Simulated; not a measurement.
# SiP (sextet): one geometry, many settings

What do other methods and options give for SiP (sextet) at this geometry, and how long do they take?

Program: an electronic-structure code, Gaussian basis. Level of theory: the settings change from run to run. These are calculated values, not measurements.

15 further runs of the same task are left out: 9 that didn't finish, 6 set aside as unsound or not needed.

**1. What is computed**

The geometry is a PBE0/def2-TZVP stationary point (not a proven minimum) of the parent state, kept for this charge and spin.

2 atoms, charge 0, spin multiplicity 6.

Atoms are counted from 1 here; the program's logs count them from 0.

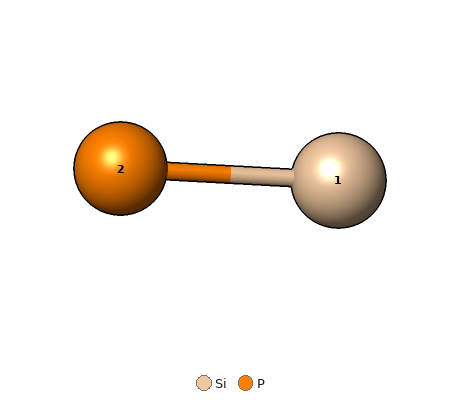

The structure; silicon light orange, phosphorus orange; atoms are numbered from 1 in the order of the file.

**2. MRCISD+Q(9,8)/6-31G**

in.yaml

```yaml
crystal:
  periodic: [false, false, false]
  atoms:
    - {symbol: Si, position_ang: [0.000000, 0.000000, 0.000000]}
    - {symbol: P, position_ang: [0.000000, 0.000000, 2.343000]}
basis:
  gaussian: {orbitals: 6-31G, point_charges: [{charge: -1.00, position_ang: [4.764, 0.413, 0.673]}]}
magnetization: {spin_polarized: false, initial_magnetization: 5}
correlation: {method: fic_mrcisd_q, electrons: outside_noble_gas, active_space: {window: {electrons: 9, orbitals: 8}}}
```

On the command line:

```console
$ dft run in.yaml --threads 1 --pin off --events-out ev --progress --plain --max-ram 2393MiB
```

Log:

```text
Functional definition: HF
  name "HF"
  cite "Fock, Z. Phys. 61, 126 (1930) doi:10.1007/BF01340294"
  parent pbe
  exchange = exact_x
  correlation = 0
280 factors; integrals over basis functions are off by at most 1.5e-4 eV
mean field evaluation 1: about -17128.2832 eV, gradient 8.3e0 eV
mean field evaluation 2: about -17128.2866 eV, gradient 8.3e0 eV
mean field evaluation 4: about -17129.1228 eV, gradient 6.9e-1 eV
mean field evaluation 8: about -17129.1438 eV, gradient 3.3e-2 eV
mean field evaluation 16: about -17128.8302 eV, gradient 2.2e0 eV
mean field -17129.14379879 eV, -629.4844240550 hartree, gradient 1.8e-6 eV, S^2 8.750000; 2 other end points of the search recorded, 0 dependent functions left out
reference -17129.14379879 eV, -629.4844240550 hartree; 17, 12 occupied and 9, 14 virtual orbitals, 280 factors
state -17129.77413134 eV, -629.5075883490 hartree
contracted CI cycle   1: correlation 0.00000000 eV, 0.0000000000 hartree, residual 5.46e0 eV
contracted CI cycle   2: correlation -0.83676286 eV, -0.0307504678 hartree, residual 1.04e0 eV
contracted CI cycle   3: correlation -0.86753843 eV, -0.0318814494 hartree, residual 1.95e-1 eV
contracted CI cycle   4: correlation -0.86872243 eV, -0.0319249606 hartree, residual 4.10e-2 eV
contracted CI cycle   5: correlation -0.86877165 eV, -0.0319267691 hartree, residual 8.39e-3 eV
contracted CI cycle   6: correlation -0.86877365 eV, -0.0319268429 hartree, residual 1.77e-3 eV
contracted CI cycle   7: correlation -0.86877374 eV, -0.0319268460 hartree, residual 3.84e-4 eV
state -17129.77413134 eV, -629.5075883490 hartree; corrected -17130.66732700 eV, -629.5404126839 hartree
Total energy: -17130.66732700 eV, -629.5404126839 hartree
```

Wall time 1.9 s (1 thread of Intel Xeon Platinum 8259CL at 2.50GHz, shared host); peak memory 0.27 GiB.

From the report: 224 determinants; active occupations 1.99, 1.96, 1.00, 1.00, 1.00, 1.00, 1.00, 0.04.

**3. CCSD on ROHF/aug-cc-pVDZ**

in.yaml

```yaml
crystal:
  periodic: [false, false, false]
  atoms:
    - {symbol: Si, position_ang: [0.000000, 0.000000, 0.000000]}
    - {symbol: P, position_ang: [0.000000, 0.000000, 2.343000]}
basis:
  gaussian: {orbitals: aug-cc-pVDZ}
magnetization: {spin_polarized: false, initial_magnetization: 5}
correlation: {method: ccsd, electrons: outside_noble_gas}
accuracy: high
scf: {lower_state_search: off}
```

The command is unchanged.

Log (excerpt; [...] marks lines left out):

```text
Functional definition: HF
  name "HF"
  cite "Fock, Z. Phys. 61, 126 (1930) doi:10.1007/BF01340294"
  parent pbe
[...]
948 factors; integrals over basis functions are off by at most 3.3e-9 eV
[...]
mean field -17130.72638448 eV, -629.5425830064 hartree, gradient 1.8e-8 eV, S^2 8.750000; 0 other end points of the search recorded, 0 dependent functions left out
10 core orbitals not correlated: weight in the atoms' cores, before any rotation towards them, 1.000 or more for the frozen orbitals, at most 0.000 for the correlated occupied ones
reference -17130.72638448 eV, -629.5425830064 hartree; 7, 2 occupied and 37, 42 virtual orbitals, 948 factors
second order -3.47509348 eV of doubles, -0.08357287 eV of singles
cycle   1  -4.16087174 eV  change   -6.0e-1 eV  update   7.1e-2
[...]
cycle  22  -4.41317930 eV  change   3.6e-11 eV  update  6.0e-10
Total energy: -17135.13956378 eV, -629.7047643542 hartree
Checks for a lower state left out: stability, starts, cluster_reference, orbital_swaps, neighbouring_geometries, increment
```

Wall time 3.8 s (1 thread of Intel Xeon Platinum 8259CL at 2.50GHz, shared host).

From the report: correlation -4.4132 eV; T1 0.032; largest double amplitude 0.07.

**4. CISD/aug-cc-pVDZ**

in.yaml: that of step 3 with these lines changed.

```diff
@@ -8,4 +8,4 @@
 magnetization: {spin_polarized: false, initial_magnetization: 5}
-correlation: {method: ccsd, electrons: outside_noble_gas}
+correlation: {active_space: {ras: {orbitals: [2, 5, 37], electrons: 9, max_holes: 2, max_particles: 2}, fixed_orbitals: true}}
 accuracy: high
-scf: {lower_state_search: off}
+output: {forces: true}
```

The command is unchanged.

Log (excerpt; [...] marks lines left out):

```text
Functional definition: HF
  name "HF"
  cite "Fock, Z. Phys. 61, 126 (1930) doi:10.1007/BF01340294"
  parent pbe
[...]
948 factors; integrals over basis functions are off by at most 3.3e-9 eV
[...]
mean field -17130.72638448 eV, -629.5425830064 hartree, gradient 1.8e-8 eV, S^2 8.750000; 0 other end points of the search recorded, 0 dependent functions left out
reference -17130.72638448 eV, -629.5425830064 hartree; 17, 12 occupied and 37, 42 virtual orbitals, 948 factors
state -17134.97887161 eV, -629.6988590258 hartree
[...]
Total energy: -17134.97887161 eV, -629.6988590258 hartree
Atom 0 at     0.000000     0.000000     0.000000 Å, force     0.000000    -0.000000    -1.759899 eV/Å
Atom 1 at     0.000000     0.000000     2.343000 Å, force    -0.000000     0.000000     1.759899 eV/Å
Dipole moment:    -0.000000    -0.000000     0.270846 e Å
```

Run time: 16 s. Hardware: 1 thread of Intel Xeon Platinum 8259CL at 2.50GHz, shared host.

From the report: 69,062 determinants.

**5. CCSD(T) on UHF/cc-pVTZ**

in.yaml

```yaml
crystal:
  periodic: [false, false, false]
  atoms:
    - {symbol: Si, position_ang: [0.000000, 0.000000, 0.000000]}
    - {symbol: P, position_ang: [0.000000, 0.000000, 2.343000]}
basis:
  gaussian: {orbitals: cc-pVTZ}
magnetization: {spin_polarized: true, initial_magnetization: 5}
correlation: {method: ccsd_t, electrons: outside_noble_gas}
accuracy: high
output: {forces: true}
```

The command is unchanged.

Log (excerpt; [...] marks lines left out):

```text
Functional definition: HF
  name "HF"
  cite "Fock, Z. Phys. 61, 126 (1930) doi:10.1007/BF01340294"
  parent pbe
[...]
922 factors; integrals over basis functions are off by at most 3.8e-9 eV
[...]
mean field -17131.28454654 eV, -629.5630950837 hartree, gradient 2.5e-8 eV, S^2 8.768938; 1 other end points of the search recorded, 0 dependent functions left out
determinant -17131.28454654 eV, -629.5630950837 hartree, with singles and doubles -17136.32606089 eV, -629.7483673187 hartree
determinant -17128.17439475 eV, -629.4487991134 hartree, with singles and doubles -17133.45067693 eV, -629.6426989073 hartree
10 core orbitals not correlated: weight in the atoms' cores, before any rotation towards them, 1.000 or more for the frozen orbitals, at most 0.000 for the correlated occupied ones
reference -17131.28454654 eV, -629.5630950837 hartree; 7, 2 occupied and 51, 56 virtual orbitals, 922 factors
second order -4.14646401 eV of doubles, -0.00000000 eV of singles
cycle   1  -5.01003260 eV  change   -3.0e-1 eV  update   1.9e-2
[...]
cycle  20  -5.03133982 eV  change  -6.3e-10 eV  update   1.0e-9
perturbative correction -0.26241024 eV, -0.0096433984 hartree
[...]
Total energy: -17136.57829660 eV, -629.7576368101 hartree
Atom 0 at     0.000000     0.000000     0.000000 Å, force    -0.000000     0.000000    -1.424744 eV/Å
Atom 1 at     0.000000     0.000000     2.343000 Å, force     0.000000    -0.000000     1.424744 eV/Å
Dipole moment:     0.000000     0.000000     0.264645 e Å
```

Run time: 27 s. Hardware: 1 thread of Intel Xeon Platinum 8259CL at 2.50GHz, shared host; peak memory 0.45 GiB.

From the report: ⟨S²⟩ of the determinant 8.769 (pure sextet: 8.75); correlation -5.2938 eV; T1 0.034; largest double amplitude 0.07.

**6. All runs side by side**

Where basis and cores are those of an earlier UCCSDT(Q)/cc-pVTZ run (-17136.6387 eV), and the state is the same kind, the miss against it is given.

| level | correlated | functions | energy (eV) | from UCCSDT(Q) (meV) | time |
| --- | --- | --- | --- | --- | --- |
| MRCISD+Q(9,8)/6-31G (beside a point charge) | outside noble gas | 26 | -17130.6673 |  | 1.9 s |
| CCSD on ROHF/aug-cc-pVDZ | outside noble gas | 54 | -17135.1396 |  | 3.8 s |
| CISD/aug-cc-pVDZ | outside noble gas | 54 | -17134.9789 |  | 16 s |
| CCSD(T) on UHF/cc-pVTZ | outside noble gas | 68 | -17136.5783 | 60.4 | 27 s |

**7. Results**

| quantity | value |
| --- | --- |
| runs | 4 |
| quickest | MRCISD+Q(9,8)/6-31G (beside a point charge), 1.9 s |
| slowest | CCSD(T) on UHF/cc-pVTZ, 27 s |

What this shows: Total energies in different bases, with other cores or another treatment of relativity can't be set against each other. CCSD(T) on UHF/cc-pVTZ took 14 times as long as MRCISD+Q(9,8)/6-31G (beside a point charge); the jobs differ in more than the method.
